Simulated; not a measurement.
# C2H3F2N: single points with varied inputs

Aim: run C2H3F2N under a spread of inputs, and see what each costs and gives.

Computed with an electronic-structure code, Gaussian basis. Level: the settings change from run to run.

### 1 The geometry

The structure was relaxed beforehand with PBE0-D4 in a triple-zeta def2 set.

SMILES `N=CC(F)F`, 8 atoms, charge 0, spin multiplicity 1.

Atoms are counted from 1 here; the program's logs count them from 0.

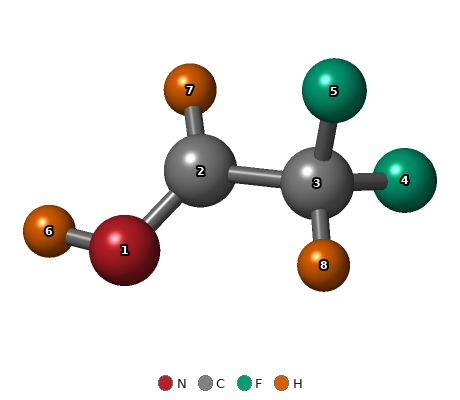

The geometry (nitrogen red, carbon grey, fluorine teal, hydrogen orange); atoms are numbered from 1 in the order of the file.

### 2 SVWN5/6-31G*

Set apart from the defaults: a point charge of 0.50 e beside it.

in.yaml

```yaml
crystal:
  periodic: [false, false, false]
  atoms:
    - {symbol: N, position_ang: [-1.229514, 0.897474, 0.254275]}
    - {symbol: C, position_ang: [-0.122577, 0.523140, -0.212947]}
    - {symbol: C, position_ang: [0.420659, -0.818554, 0.184304]}
    - {symbol: F, position_ang: [0.610871, -1.571759, -0.927936]}
    - {symbol: F, position_ang: [1.633355, -0.654791, 0.770105]}
    - {symbol: H, position_ang: [-1.485896, 1.822070, -0.090479]}
    - {symbol: H, position_ang: [0.510639, 1.092093, -0.903766]}
    - {symbol: H, position_ang: [-0.245235, -1.346773, 0.870544]}
basis:
  gaussian: {orbitals: "6-31G*", point_charges: [{charge: 0.50, position_ang: [6.256, 0.824, 0.747]}]}
hamiltonian: {xc: {name: SVWN5}}
```

Launch:

```console
$ dft run in.yaml --threads 2 --pin off --events-out ev --progress --plain --max-ram 4352MiB
```

The log of the run:

```text
Functional definition: SVWN5
  name "SVWN5"
  cite "Dirac, Proc. Camb. Phil. Soc. 26, 376 (1930) doi:10.1017/S0305004100016108"
  cite "Slater, Phys. Rev. 81, 385 (1951) doi:10.1103/PhysRev.81.385"
  cite "Vosko, Wilk & Nusair, Can. J. Phys. 58, 1200 (1980) doi:10.1139/p80-159"
  exchange = slater_x
  correlation = vwn5_c
894 factors; their error is unknown
mean field evaluation 1: about -8974.2763 eV, gradient 5.1e1 eV
mean field evaluation 2: about -8963.6257 eV, gradient 8.3e1 eV
mean field evaluation 4: about -8979.6094 eV, gradient 3.5e0 eV
mean field evaluation 8: about -8979.6365 eV, gradient 1.4e-1 eV
mean field evaluation 16: about -8979.5652 eV, gradient 1.7e-4 eV
mean field -8979.56517448 eV, -329.9929335943 hartree, gradient 2.0e-5 eV, S^2 0.000000; 0 other end points of the search recorded, 0 dependent functions left out
reference -8979.56519028 eV, -329.9929341750 hartree; 20, 20 occupied and 61, 61 virtual orbitals, 894 factors
Total energy: -8979.56519028 eV, -329.9929341750 hartree
```

Wall time 0.5 s (2 threads of Arm Neoverse V2, shared host).

### 3 SVWN5/pcseg-2

Set apart from the defaults: multiplicity 3, restricted open-shell orbitals, atoms shaken by 0.03 Å, relativity set to scalar, high accuracy.

in.yaml

```yaml
crystal:
  periodic: [false, false, false]
  atoms:
    - {symbol: N, position_ang: [-1.233663, 0.915568, 0.201829]}
    - {symbol: C, position_ang: [-0.147678, 0.491134, -0.208646]}
    - {symbol: C, position_ang: [0.407185, -0.833667, 0.191401]}
    - {symbol: F, position_ang: [0.647191, -1.592607, -0.913620]}
    - {symbol: F, position_ang: [1.599893, -0.647505, 0.736302]}
    - {symbol: H, position_ang: [-1.495477, 1.823193, -0.151144]}
    - {symbol: H, position_ang: [0.535779, 1.093827, -0.933765]}
    - {symbol: H, position_ang: [-0.255420, -1.357523, 0.888911]}
basis:
  gaussian: {orbitals: pcseg-2}
magnetization: {spin_polarized: false, initial_magnetization: 2}
hamiltonian: {xc: {name: SVWN5}, pseudopotentials: {relativity: scalar}}
accuracy: high
output: {forces: true}
```

Launched as before.

The log of the run:

```text
Functional definition: SVWN5
  name "SVWN5"
  cite "Dirac, Proc. Camb. Phil. Soc. 26, 376 (1930) doi:10.1017/S0305004100016108"
  cite "Slater, Phys. Rev. 81, 385 (1951) doi:10.1103/PhysRev.81.385"
  cite "Vosko, Wilk & Nusair, Can. J. Phys. 58, 1200 (1980) doi:10.1139/p80-159"
  exchange = slater_x
  correlation = vwn5_c
3486 factors; integrals over basis functions are off by at most 7.0e-9 eV
mean field evaluation 1: about -8971.5720 eV, gradient 7.4e1 eV
mean field evaluation 2: about -8971.5650 eV, gradient 7.4e1 eV
mean field evaluation 4: about -8979.5956 eV, gradient 4.2e1 eV
mean field evaluation 8: about -8985.6369 eV, gradient 1.0e0 eV
mean field evaluation 16: about -8985.6369 eV, gradient 1.0e-2 eV
mean field evaluation 32: about -8983.5067 eV, gradient 1.3e1 eV
mean field evaluation 64: about -8968.3189 eV, gradient 5.5e1 eV
mean field -8985.63689742 eV, -330.2160652968 hartree, gradient 9.6e-8 eV, S^2 2.000000; 3 other end points of the search recorded, 0 dependent functions left out
the calculation of the forces begins
reference -8985.63690103 eV, -330.2160654294 hartree; 21, 19 occupied and 171, 173 virtual orbitals, 3486 factors
Total energy: -8985.63690103 eV, -330.2160654294 hartree
Relativity: scalar
Atom 0 at    -1.233663     0.915568     0.201829 Å, force    -3.302765     2.979571     0.380921 eV/Å
Atom 1 at    -0.147678     0.491134    -0.208646 Å, force     4.693270    -2.798648    -1.413959 eV/Å
Atom 2 at     0.407185    -0.833667     0.191401 Å, force    -0.415098     1.176997    -1.224888 eV/Å
Atom 3 at     0.647191    -1.592607    -0.913620 Å, force     0.002459    -0.683862    -0.233546 eV/Å
Atom 4 at     1.599893    -0.647505     0.736302 Å, force     1.625090    -0.256224     0.927896 eV/Å
Atom 5 at    -1.495477     1.823193    -0.151144 Å, force    -1.508111     0.517140     0.527178 eV/Å
Atom 6 at     0.535779     1.093827    -0.933765 Å, force    -0.850241    -0.766212     0.951794 eV/Å
Atom 7 at    -0.255420    -1.357523     0.888911 Å, force    -0.244603    -0.168762     0.084604 eV/Å
Dipole moment:    -0.283295     0.392508    -0.011591 e Å
```

It took 19 s on 2 threads of Arm Neoverse V2, shared host; peak memory 1 GiB.

Largest force 5.644 eV/Å, dipole 2.33 D.

### 4 revPBE0/cc-pVTZ-DK

Set apart from the defaults: charge +1, multiplicity 2, density fitting with cc-pVTZ-jkfit.

in.yaml

```yaml
crystal:
  periodic: [false, false, false]
  atoms:
    - {symbol: N, position_ang: [-1.229514, 0.897474, 0.254275]}
    - {symbol: C, position_ang: [-0.122577, 0.523140, -0.212947]}
    - {symbol: C, position_ang: [0.420659, -0.818554, 0.184304]}
    - {symbol: F, position_ang: [0.610871, -1.571759, -0.927936]}
    - {symbol: F, position_ang: [1.633355, -0.654791, 0.770105]}
    - {symbol: H, position_ang: [-1.485896, 1.822070, -0.090479]}
    - {symbol: H, position_ang: [0.510639, 1.092093, -0.903766]}
    - {symbol: H, position_ang: [-0.245235, -1.346773, 0.870544]}
basis:
  gaussian: {orbitals: cc-pVTZ-DK, fitting: {mean_field: cc-pVTZ-jkfit}}
total_charge: 1
magnetization: {spin_polarized: true, initial_magnetization: 1}
hamiltonian: {xc: {name: revPBE0}}
```

The command is unchanged.

The log of the run:

```text
Functional definition: revPBE0
  name "revPBE0"
  cite "Zhang & Yang, Phys. Rev. Lett. 80, 890 (1998) doi:10.1103/PhysRevLett.80.890"
  cite "Adamo & Barone, J. Chem. Phys. 110, 6158 (1999) doi:10.1063/1.478522"
  cite "Perdew, Burke & Ernzerhof, Phys. Rev. Lett. 77, 3865 (1996) doi:10.1103/PhysRevLett.77.3865"
  parameter a = 0.25
  parameter kappa = 1.245
  parameter beta = 0.06672455060314922
  exchange = (1 - a)*pbe_x(kappa = kappa, mu = beta*pi^2/3) + a*exact_x
  correlation = pbe_c(beta = beta)
485 factors; integrals over basis functions are off by at most 8.3e-1 eV
mean field evaluation 1: about -9034.4972 eV, gradient 4.5e1 eV
mean field evaluation 2: about -9028.5692 eV, gradient 6.2e1 eV
mean field evaluation 4: about -9040.2266 eV, gradient 6.5e0 eV
mean field evaluation 8: about -9040.4183 eV, gradient 3.1e-1 eV
mean field evaluation 16: about -9040.4203 eV, gradient 3.7e-3 eV
mean field -9040.42031951 eV, -332.2293189250 hartree, gradient 7.4e-5 eV, S^2 0.761808; 2 other end points of the search recorded, 0 dependent functions left out
reference -9040.42034293 eV, -332.2293197858 hartree; 20, 19 occupied and 172, 173 virtual orbitals, 485 factors
Total energy: -9040.42034293 eV, -332.2293197858 hartree
Relativity: scalar
```

Run time: 5 s. Hardware: 2 threads of Arm Neoverse V2, shared host.

⟨S²⟩ 0.762.

### 5 B2PLYP/def2-TZVPD

Options: a grid of angular degree 23.

in.yaml, as its differences from that of step 4:

```diff
@@ -12,5 +12,4 @@
 basis:
-  gaussian: {orbitals: cc-pVTZ-DK, fitting: {mean_field: cc-pVTZ-jkfit}}
-total_charge: 1
-magnetization: {spin_polarized: true, initial_magnetization: 1}
-hamiltonian: {xc: {name: revPBE0}}
+  gaussian: {orbitals: def2-TZVPD, final_grid: {core_spheres: 8, valence_spheres: 7, degree: 23}}
+hamiltonian: {xc: {name: B2PLYP}}
+output: {forces: true}
```

Same command.

The log of the run:

```text
Functional definition: B2PLYP
  name "B2PLYP"
  cite "Grimme, J. Chem. Phys. 124, 034108 (2006) doi:10.1063/1.2148954"
  cite "Becke, Phys. Rev. A 38, 3098 (1988) doi:10.1103/PhysRevA.38.3098"
  cite "Lee, Yang & Parr, Phys. Rev. B 37, 785 (1988) doi:10.1103/PhysRevB.37.785"
  parameter a = 0.53
  parameter c = 0.27
  exchange = (1 - a)*b88_x + a*exact_x
  correlation = (1 - c)*lyp_c + c*(mp2_os + mp2_ss)
1463 factors; integrals over basis functions are off by at most 8.7e-4 eV
mean field evaluation 1: about -9031.3969 eV, gradient 4.5e1 eV
mean field evaluation 2: about -9031.4489 eV, gradient 4.5e1 eV
mean field evaluation 4: about -9034.8555 eV, gradient 6.5e0 eV
mean field evaluation 8: about -9034.9505 eV, gradient 4.0e-1 eV
mean field evaluation 16: about -9034.9509 eV, gradient 5.3e-5 eV
mean field -9034.95089347 eV, -332.0283212253 hartree, gradient 7.0e-6 eV, S^2 0.000000; 0 other end points of the search recorded, 0 dependent functions left out
5 core orbitals not correlated: weight in the atoms' cores, before any rotation towards them, 1.000 or more for the frozen orbitals, at most 0.000 for the correlated occupied ones
reference -9034.95106233 eV, -332.0283274308 hartree; 15, 15 occupied and 198, 198 virtual orbitals, 1463 factors
second order -33.10615967 eV of doubles, -0.00000000 eV of singles
the calculation of the forces begins
Total energy: -9043.88972544 eV, -332.3568172413 hartree
Atom 0 at    -1.229514     0.897474     0.254275 Å, force    -0.410097     0.172145     0.155081 eV/Å
Atom 1 at    -0.122577     0.523140    -0.212947 Å, force     0.457571    -0.052313    -0.248852 eV/Å
Atom 2 at     0.420659    -0.818554     0.184304 Å, force    -0.425552     0.057363     0.225332 eV/Å
Atom 3 at     0.610871    -1.571759    -0.927936 Å, force     0.053431    -0.212887    -0.294589 eV/Å
Atom 4 at     1.633355    -0.654791     0.770105 Å, force     0.328538     0.033136     0.161510 eV/Å
Atom 5 at    -1.485896     1.822070    -0.090479 Å, force    -0.023852     0.007690     0.009881 eV/Å
Atom 6 at     0.510639     1.092093    -0.903766 Å, force    -0.059607    -0.036985     0.056551 eV/Å
Atom 7 at    -0.245235    -1.346773     0.870544 Å, force     0.079567     0.031851    -0.064914 eV/Å
Dipole moment:    -0.105061     0.347961    -0.125411 e Å
```

Run time: 15 s. Hardware: 2 threads of Arm Neoverse V2, shared host; peak memory 0.73 GiB.

Largest force 0.523 eV/Å, dipole 1.85 D.

### 6 r2SCANh/def2-mTZVP

Set apart from the defaults: a grid of angular degree 11.

in.yaml, as its differences from that of step 5:

```diff
@@ -12,4 +12,3 @@
 basis:
-  gaussian: {orbitals: def2-TZVPD, final_grid: {core_spheres: 8, valence_spheres: 7, degree: 23}}
-hamiltonian: {xc: {name: B2PLYP}}
-output: {forces: true}
+  gaussian: {orbitals: def2-mTZVP, final_grid: {core_spheres: 5, valence_spheres: 4, degree: 11}}
+hamiltonian: {xc: {name: r2SCANh}}
```

Launched as before.

The log of the run:

```text
Functional definition: r2SCANh
  name "r2SCANh"
  cite "Bursch, Neugebauer, Ehlert & Grimme, J. Chem. Phys. 156, 134105 (2022) doi:10.1063/5.0086040"
  cite "Furness, Kaplan, Ning, Perdew & Sun, J. Phys. Chem. Lett. 11, 8208 (2020) doi:10.1021/acs.jpclett.0c02405"
  cite "Furness, Kaplan, Ning, Perdew & Sun, J. Phys. Chem. Lett. 11, 9248 (2020) doi:10.1021/acs.jpclett.0c03077"
  parent r2scan
  parameter a = 0.1
  parameter k0 = 0.174
  parameter k1 = 0.065
  parameter a1 = 4.9479
  exchange = (1 - a)*r2scan_x(k0 = k0, k1 = k1, a1 = a1) + a*exact_x
  correlation = r2scan_c
924 factors; their error is unknown
mean field evaluation 1: about -9039.4809 eV, gradient 5.1e1 eV
mean field evaluation 2: about -9034.8879 eV, gradient 6.7e1 eV
mean field evaluation 4: about -9044.3383 eV, gradient 2.8e0 eV
mean field evaluation 8: about -9044.4089 eV, gradient 1.0e0 eV
mean field evaluation 16: about -9044.4102 eV, gradient 8.1e-4 eV
mean field -9044.41021751 eV, -332.3759449720 hartree, gradient 2.7e-5 eV, S^2 0.000000; 0 other end points of the search recorded, 0 dependent functions left out
reference -9044.41022359 eV, -332.3759451955 hartree; 20, 20 occupied and 84, 84 virtual orbitals, 924 factors
Total energy: -9044.41022359 eV, -332.3759451955 hartree
```

Wall time 1.4 s (2 threads of Arm Neoverse V2, shared host).

(Part 1 of 2 ends here.)
